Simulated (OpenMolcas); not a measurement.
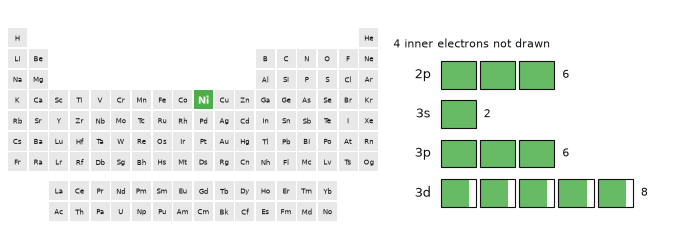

**Figure 1.** Left, the place of nickel in the periodic table; right, the outer shells of the leading configuration of the lowest level: a box for each of the 2l + 1 orbitals, shaded by the share of the shell that is filled, with the electron count at the right.

**Ni²⁺: multiconfigurational calculation**

Ni²⁺, among 6 point charges of −2.2 e at 1.67 Å, trigonal prism (D3h), axial distortion 0.79, whose field is part of the energies. Computed at this level: state-averaged CASSCF, active space 8 electrons in the shell 3d, basis ANO-RCC-VDZP, DKH2 scalar Hamiltonian, spin-orbit coupling by RASSI with atomic mean-field integrals (OpenMolcas).

**The input**
```
&GATEWAY
Coord
1

Ni 0.0 0.0 0.0
Basis=ANO-RCC-VDZP
Group=NoSym
NoMove
AngMom=0.0 0.0 0.0
AMFI
XField
6 Angstrom 0
1.046178 0.000000 1.301695 -2.200000
-0.523089 0.906017 1.301695 -2.200000
-0.523089 -0.906017 1.301695 -2.200000
1.046178 0.000000 -1.301695 -2.200000
-0.523089 0.906017 -1.301695 -2.200000
-0.523089 -0.906017 -1.301695 -2.200000
&SEWARD
&RASSCF
FileOrb=start.orb
Symmetry=1
Spin=3
nActEl=8 0 0
Inactive=9
Ras2=5
CIRoot=10 10 1
SDav=10
CIMx=300
Iter=120 100
PrWF=0.3
OrbListing=Nothing
MaxOrb=0
SupSym
1
10 10 11 12 13 14 23 24 25 26 27
>>> COPY $Project.JobIph JOB001
&RASSCF
FileOrb=start.orb
Symmetry=1
Spin=1
nActEl=8 0 0
Inactive=9
Ras2=5
CIRoot=15 15 1
SDav=15
CIMx=300
Iter=120 100
PrWF=0.3
OrbListing=Nothing
MaxOrb=0
SupSym
1
10 10 11 12 13 14 23 24 25 26 27
>>> COPY $Project.JobIph JOB002
&RASSI
NrOfJobIphs=2 10 15
1 2 3 4 5 6 7 8 9 10
1 2 3 4 5 6 7 8 9 10 11 12 13 14 15
IphNames
JOB001
JOB002
EJob
SpinOrbit
DIPRint=1.0
SOCoupling=1000.0
Subsets=2
Property=9
'ANGMOM' 1 'ANGMOM' 2 'ANGMOM' 3 'MLTPL  1' 1 'MLTPL  1' 2 'MLTPL  1' 3
'AMFI' 1 'AMFI' 2 'AMFI' 3
SOProperty=3
'ANGMOM' 1 'ANGMOM' 2 'ANGMOM' 3
```

The file start.orb holds starting orbitals from an earlier step. A driver script formed the levels outside the program, from RASSI's spin-orbit matrix and the active-space energies, averaged over the components of each term or state.

Launched with:
```bash
OMP_NUM_THREADS=1 MOLCAS_MEM=1689 MOLCAS_PROJECT=a pymolcas a.inp > a.log  # once for each step of the input, in one work folder
```

**Output (extracts)**
```
--- SEWARD ---
Basis set label: NI.ANO-RCC...5S4P2D1F.

      Electronic valence basis set:
      ------------------
      Associated Effective Charge  28.000000 au
      Associated Actual Charge     28.000000 au
      Nuclear Model: Point charge

      Shell  nPrim  nBasis  Cartesian Spherical Contaminant
         s      21       5        X
         p      15       4        X
         d      10       2                 X
         f       6       1                 X
                  Relativistic Douglas-Kroll-Hess integrals:
                    - DKH order of Hamiltonian: 2
                    - DKH order of Properties : 0
                  Atomic mean-field integrals
--- RASSCF ---
Wave function specifications:
      -----------------------------

      Number of closed shell electrons          18
      Number of electrons in active shells       8
      Max number of holes in RAS1 space          0
      Max nr of electrons in RAS3 space          0
      Number of inactive orbitals                9
      Number of active orbitals                  5
      Number of secondary orbitals              20
      Spin quantum number                      1.0
      State symmetry                             1
Orbital specifications:
      -----------------------

      Symmetry species                           1
                                                 a
      Frozen orbitals                            0
      Inactive orbitals                          9
      Active orbitals                            5
      RAS1 orbitals                              0
      RAS2 orbitals                              5
      RAS3 orbitals                              0
      Secondary orbitals                        20
      Deleted orbitals                           0
      Number of basis functions                 34
      Number of CSFs                            10
      Number of root(s) required                10
      Iter CI   SX   CI       RASSCF       Energy    max ROT     max BLB   max BLB  Level Ln srch  Step   QN
          iter iter root      energy       change     param      element    value   shift minimum  type update
 Nr of preliminary CI iterations:   1
      Total energies have been shifted. Add                -1000.00 au
        1   1    7    0  -526.49372102    0.00E+00  -1.00E-01   11  24 1  3.59E-01*  0.00   0.00    SX    NO
        2   1    7    0  -526.52896697   -3.52E-02*  8.67E-02    7  20 1  2.67E-01*  0.00   0.00    SX    NO
        3   1    7    0  -526.52972620   -7.59E-04* -7.13E-02    9  22 1 -2.49E-01*  0.00   0.00    SX    NO
        4   1    7    0  -526.53519412   -5.47E-03*  7.38E-02    7  20 1  2.40E-01*  0.00   0.00    SX    NO
        5   1    7    0  -526.53365654    1.54E-03* -2.33E-02    9  22 1 -2.39E-01*  0.00   0.50    LS   YES
        6   1    7    0  -526.57413014   -4.05E-02* -2.44E-02    9  22 1 -8.59E-02*  0.00   1.58    SX   YES
        7   1    7    0  -526.57624135   -2.11E-03*  2.11E-02    7  20 1  7.22E-02*  0.00   0.55    SX   YES
        8   1    6    0  -526.57723678   -9.95E-04* -1.83E-02    8  21 1 -6.21E-02*  0.00   0.53    SX   YES
        9   1    7    0  -526.57796227   -7.25E-04* -1.65E-02    8  21 1  5.53E-02*  0.00   0.53    SX   YES
       10   1    6    0  -526.57837423   -4.12E-04*  1.51E-02    8  21 1 -5.02E-02*  0.00   0.52    SX   YES
        ...
       54   1    6    0  -526.58010806    7.67E-08* -4.64E-03    8  21 1 -2.10E-02*  0.00   0.50    SX   YES
       55   1    6    0  -526.58041458   -3.07E-04*  1.34E-03    8  21 1  8.61E-03*  0.00   0.71    QN   YES
       56   1    4    0  -526.58047586   -6.13E-05*  2.02E-06    7  20 1  2.62E-05   0.00   1.00    QN   YES
       57   1    3    0  -526.58047586   -2.17E-10  -2.43E-07    7  20 1  1.79E-06   0.00   1.05    QN   YES
      Convergence after 57 iterations
       58   1    3    0  -526.58047586    2.05E-12  -2.43E-07   13  26 1  1.79E-07   0.00   1.05    QN   YES
      Natural orbitals and occupation numbers for root  1
      sym 1:   1.985903   1.014097   2.000000   1.014097   1.985903
      Natural orbitals and occupation numbers for root  2
      sym 1:   1.944469   1.055531   1.055531   1.944469   2.000000
      Natural orbitals and occupation numbers for root  3
      sym 1:   1.944469   1.944469   1.055531   1.055531   2.000000
::    RASSCF root number  1 Total energy:  -1526.68156425
::    RASSCF root number  2 Total energy:  -1526.66771084
::    RASSCF root number  3 Total energy:  -1526.66771083
::    RASSCF root number  4 Total energy:  -1526.59031783
::    RASSCF root number  5 Total energy:  -1526.59031783
::    RASSCF root number  6 Total energy:  -1526.57930586
::    RASSCF root number  7 Total energy:  -1526.57930586
::    RASSCF root number  8 Total energy:  -1526.52952421
::    RASSCF root number  9 Total energy:  -1526.52952420
::    RASSCF root number 10 Total energy:  -1526.38947690
--- RASSCF ---
Wave function specifications:
      -----------------------------

      Number of closed shell electrons          18
      Number of electrons in active shells       8
      Max number of holes in RAS1 space          0
      Max nr of electrons in RAS3 space          0
      Number of inactive orbitals                9
      Number of active orbitals                  5
      Number of secondary orbitals              20
      Spin quantum number                      0.0
      State symmetry                             1
Orbital specifications:
      -----------------------

      Symmetry species                           1
                                                 a
      Frozen orbitals                            0
      Inactive orbitals                          9
      Active orbitals                            5
      RAS1 orbitals                              0
      RAS2 orbitals                              5
      RAS3 orbitals                              0
      Secondary orbitals                        20
      Deleted orbitals                           0
      Number of basis functions                 34
      Number of CSFs                            15
      Number of root(s) required                15
      Iter CI   SX   CI       RASSCF       Energy    max ROT     max BLB   max BLB  Level Ln srch  Step   QN
          iter iter root      energy       change     param      element    value   shift minimum  type update
 Nr of preliminary CI iterations:   1
      Total energies have been shifted. Add                -1000.00 au
        1   1    4    0  -526.49627945    0.00E+00   3.42E-03   14  27 1 -9.98E-03*  0.00   0.00    SX    NO
        2   1    6    0  -526.49631997   -4.05E-05* -3.39E-03    7  20 1 -1.19E-02*  0.00   0.00    SX    NO
        3   1    6    0  -526.49631042    9.55E-06* -3.58E-03    9  22 1  1.08E-02*  0.00   0.00    SX    NO
        4   1    6    0  -526.49629749    1.29E-05* -3.81E-03    8  21 1 -1.18E-02*  0.00   0.00    SX    NO
        5   1    6    0  -526.49628371    1.38E-05*  2.79E-03    8  21 1  1.24E-02*  0.00   0.49    SX   YES
        6   1    6    0  -526.49638935   -1.06E-04*  8.28E-04    8  21 1 -5.29E-03*  0.00   0.70    QN   YES
        7   1    4    0  -526.49641273   -2.34E-05*  4.93E-06   14  27 1  2.89E-05   0.00   1.01    QN   YES
        8   1    2    0  -526.49641273   -7.40E-10   3.96E-08    8  21 1  4.57E-07   0.00   1.00    QN   YES
      Convergence after  8 iterations
        9   1    2    0  -526.49641273   -2.27E-13   3.96E-08    7  20 1  6.66E-08   0.00   1.00    QN   YES
      Natural orbitals and occupation numbers for root  1
      sym 1:   1.889131   1.889128   1.987073   0.247595   1.987073
      Natural orbitals and occupation numbers for root  2
      sym 1:   1.042914   1.042917   2.000000   1.957084   1.957086
      Natural orbitals and occupation numbers for root  3
      sym 1:   1.042915   1.042915   1.957085   1.957085   2.000000
::    RASSCF root number  1 Total energy:  -1526.60036794
::    RASSCF root number  2 Total energy:  -1526.59933004
::    RASSCF root number  3 Total energy:  -1526.59933004
::    RASSCF root number  4 Total energy:  -1526.59705213
::    RASSCF root number  5 Total energy:  -1526.59705212
::    RASSCF root number  6 Total energy:  -1526.53433805
::    RASSCF root number  7 Total energy:  -1526.50073136
::    RASSCF root number  8 Total energy:  -1526.50073135
::    RASSCF root number  9 Total energy:  -1526.49865536
::    RASSCF root number 10 Total energy:  -1526.49865536
::    RASSCF root number 11 Total energy:  -1526.46860644
::    RASSCF root number 12 Total energy:  -1526.46860644
::    RASSCF root number 13 Total energy:  -1526.35500906
::    RASSCF root number 14 Total energy:  -1526.35500906
::    RASSCF root number 15 Total energy:  -1526.27271626
--- RASSI ---
SPIN-FREE ENERGIES:
  (Shifted by EMIN (a.u.) =      -1526.6815642488)

 SF State       Relative EMIN(au)   Rel lowest level(eV)    D:o, cm**(-1)      L_eff

     1             0.0000000000        0.0000000000              0.0000         2.8
     2             0.0138534137        0.3769705910           3040.4729         2.6
     3             0.0138534205        0.3769707751           3040.4743         2.6
    11             0.0811963074        2.2094640834          17820.5296         3.6
    12             0.0822342119        2.2377069038          18048.3234         2.9
    13             0.0822342119        2.2377069038          18048.3234         2.9
    14             0.0845121152        2.2996918103          18548.2653         3.6
    15             0.0845121266        2.2996921194          18548.2678         3.6
     4             0.0912464147        2.4829414347          20026.2732         3.0
     5             0.0912464181        2.4829415261          20026.2740         3.0
     6             0.1022583892        2.7825925255          22443.1223         3.0
     7             0.1022583892        2.7825925255          22443.1223         3.0
    16             0.1472262005        4.0062290086          32312.4161         2.4
     8             0.1520400373        4.1372201798          33368.9311         1.7
     9             0.1520400458        4.1372204121          33368.9330         1.7
    17             0.1808328938        4.9207137193          39688.2327         2.6
    18             0.1808328974        4.9207138162          39688.2335         2.6
    19             0.1829088862        4.9772043513          40143.8604         3.4
    20             0.1829088891        4.9772044296          40143.8610         3.4
    21             0.2129578063        5.7948771222          46738.8360         4.0
    22             0.2129578063        5.7948771222          46738.8360         4.0
    10             0.2920873532        7.9481017855          64105.7642         1.3
    23             0.3265551847        8.8860192620          71670.5788         4.0
    24             0.3265551847        8.8860192620          71670.5788         4.0
    25             0.4088479924       11.1253206371          89731.7624         0.8
     Dipole printing threshold changed to   1.00000000E+00

++ Dipole transition strengths (spin-free states):
   -----------------------------------------------
     for osc. strength at least  1.00000000E+00

  ( Max oscillator strength is only    2.9853511028668797E-036 )
--
Eigenvalues of complex Hamiltonian:
   -----------------------------------
  (Shifted by EMIN (a.u.) =      -1526.6815642488)

 SO State       Relative EMIN(au)   Rel lowest level(eV)    D:o, cm**(-1)     J-value

     1            -0.0015307567        0.0000000000              0.0000         3.5
     2            -0.0009718822        0.0152077486            122.6588         3.2
     3            -0.0009718820        0.0152077556            122.6588         3.2
     4             0.0119181011        0.3659620641           2951.6831         2.6
     5             0.0119181011        0.3659620645           2951.6831         2.6
     6             0.0145411823        0.4373397384           3527.3829         2.5
     7             0.0145411887        0.4373399146           3527.3843         2.5
     8             0.0154563412        0.4622424812           3728.2370         2.6
     9             0.0164682678        0.4897784080           3950.3293         2.1
    10             0.0814683181        2.2585198823          18216.1913         3.6
    11             0.0818687995        2.2694175359          18304.0868         2.2
    12             0.0818687994        2.2694175347          18304.0868         2.2
    13             0.0840124238        2.3277485237          18774.5580         3.4
    14             0.0840124343        2.3277488096          18774.5603         3.4
    15             0.0878216364        2.4314024801          19610.5835         2.7
    16             0.0878216364        2.4314024801          19610.5835         2.7
    17             0.0907210402        2.5102992758          20246.9291         2.8
    18             0.0907210434        2.5102993645          20246.9298         2.8
    19             0.0946129576        2.6162037454          21101.1063         2.6
    20             0.0946129584        2.6162037669          21101.1064         2.6
    21             0.0977714236        2.7021499841          21794.3094         1.6
    22             0.0977714236        2.7021499841          21794.3094         1.6
    23             0.1028247136        2.8396570093          22903.3784         1.5
    24             0.1028247136        2.8396570093          22903.3784         1.5
    25             0.1076504131        2.9709709816          23962.4970         1.3
    26             0.1076504132        2.9709709845          23962.4970         1.3
    27             0.1460431122        4.0156895449          32388.7205         2.3
    28             0.1507140141        4.1427912613          33413.8649         1.7
    29             0.1507140141        4.1427912610          33413.8649         1.7
    30             0.1515244307        4.1648438206          33591.7308         1.9
    31             0.1515244389        4.1648440452          33591.7326         1.9
    32             0.1532202626        4.2109897582          33963.9229         1.7
    33             0.1544970298        4.2457323642          34244.1409         1.8
    34             0.1814753290        4.9798492828          40165.1932         2.5
    35             0.1814753323        4.9798493728          40165.1939         2.5
    36             0.1833325417        5.0303866155          40572.8043         2.8
    37             0.1833325446        5.0303866935          40572.8049         2.8
    38             0.2130331168        5.8385804355          47091.3270         2.8
    39             0.2130331168        5.8385804355          47091.3270         2.8
    40             0.2919255064        7.9853517220          64406.2052         1.8
    41             0.2921609340        7.9917580329          64457.8756         1.6
Weights of the five most important spin-orbit-free states for each spin-orbit state.

 SO State  Total energy (au)           Spin-free states, spin, and weights
 -------------------------------------------------------------------------------------------------------
    1        -0.001531       1 1.0  0.9202    2 1.0  0.0394    3 1.0  0.0394   11 0.0  0.0007   16 0.0  0.0002
    2        -0.000972       1 1.0  0.9444    2 1.0  0.0539   15 0.0  0.0015    8 1.0  0.0001    4 1.0  0.0000
    3        -0.000972       1 1.0  0.9444    3 1.0  0.0539   14 0.0  0.0015    9 1.0  0.0001    4 1.0  0.0000
    4         0.011918       2 1.0  0.4977    3 1.0  0.4977   13 0.0  0.0031    4 1.0  0.0014    6 1.0  0.0000
    5         0.011918       2 1.0  0.4977    3 1.0  0.4977   12 0.0  0.0031    5 1.0  0.0014    7 1.0  0.0000
    6         0.014541       2 1.0  0.9442    1 1.0  0.0542    5 1.0  0.0007    4 1.0  0.0007   18 0.0  0.0001
    7         0.014541       3 1.0  0.9442    1 1.0  0.0542    4 1.0  0.0007    5 1.0  0.0007   17 0.0  0.0001
    8         0.015456       3 1.0  0.5000    2 1.0  0.5000    8 1.0  0.0000    9 1.0  0.0000   13 0.0  0.0000
    9         0.016468       3 1.0  0.4580    2 1.0  0.4580    1 1.0  0.0791   11 0.0  0.0034   16 0.0  0.0015
   10         0.081468      11 0.0  0.9959    3 1.0  0.0020    2 1.0  0.0020    1 1.0  0.0001   10 1.0  0.0000
   11         0.081869      13 0.0  0.9754    6 1.0  0.0094    7 1.0  0.0094    4 1.0  0.0019    3 1.0  0.0015
   12         0.081869      12 0.0  0.9754    7 1.0  0.0094    6 1.0  0.0094    5 1.0  0.0019    2 1.0  0.0015
```

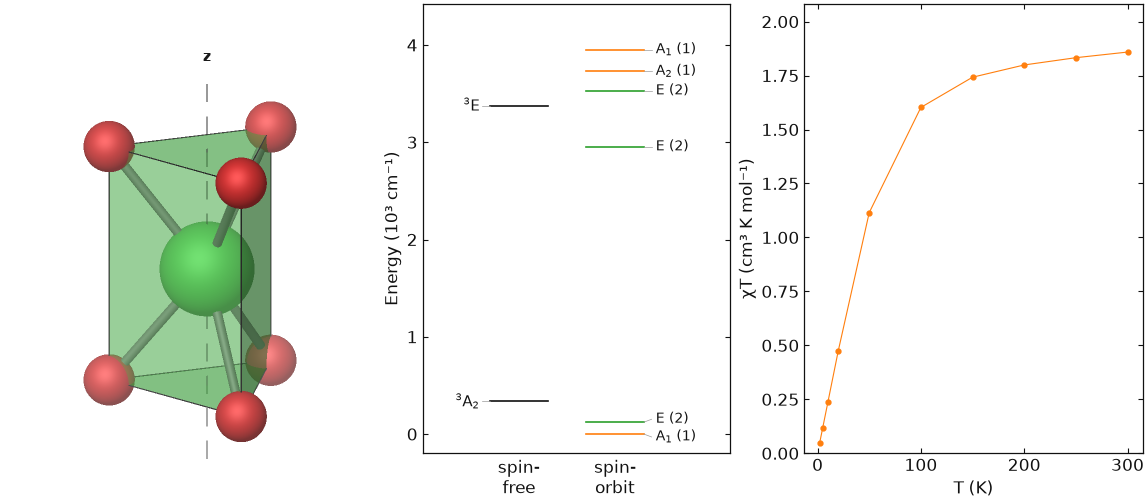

**Figure 2.** Ni²⁺ (3d⁸) among 6 point charges of −2.2 e at 1.67 Å, arranged as: trigonal prism (D3h), axial distortion 0.79, with its levels and susceptibility. Labels give the representation in O, Td, D4 or D3 as the site allows (double group for half-integer spin) where it could be assigned and, in brackets, the degeneracy; spin-free states, where drawn, share the zero of the spin-orbit levels. Powder susceptibility by Van Vleck's formula. The ground level is A₁, non-degenerate, 100 % from states of spin multiplicity 3. The next level lies at 123 cm⁻¹ (E). The lowest spin-free state is ³A₂; of the same spin there follows at 3,040 cm⁻¹ (³E) above it. χT is 0.0474 cm³ K mol⁻¹ at 2 K and 1.86 at 300 K, an effective moment of 3.86 μB.

**Results in brief**

| quantity | value |
| --- | --- |
| outcome | converged |
| energy of the lowest spin-free term | −1526.68156 hartree |
| energy of the lowest spin-orbit level | −1526.68310 hartree |
| largest spread among components of a term | 0.0 cm⁻¹ |
| hardware | 1 thread of Arm Neoverse V1, 24 GiB of memory available, shared host |
| wall time | 8.3 s |

**Notes**

Without dynamic correlation the splittings between terms come out too large, often by 20 to 50 %. Caveats: point charges lack covalency, field too small at true ligand charges.
